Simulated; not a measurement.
# Relaxation around N on the S site in ZnS

N on the S site in ZnS, a crystal with space group F4̄3m: charge state +1, in a supercell of 54 atoms. The atoms were relaxed with r²SCAN.

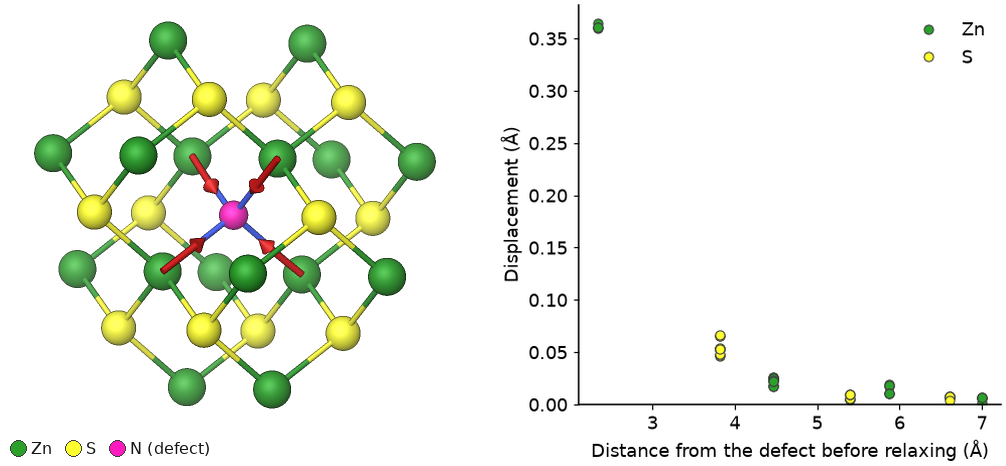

Left: the surroundings of the defect before relaxing, with arrows 4 times as long as the displacements. Right: how far each other atom moves.

The nearest neighbours of the N atom are four Zn. Their distance from it shrinks from 2.33 to 1.97 Å on average. The largest displacement of another atom is 0.36 Å; beyond 5.7 Å, half the shortest distance between a defect and its periodic image, no atom moves by more than 0.02 Å.

The run (relaxation of atoms, r2SCAN, Zn27S26N, 54 atoms, charge +1, k-mesh 1×1×1, cutoff 500 eV) took 4.8 min on 4 threads of Arm Neoverse V2, shared host.
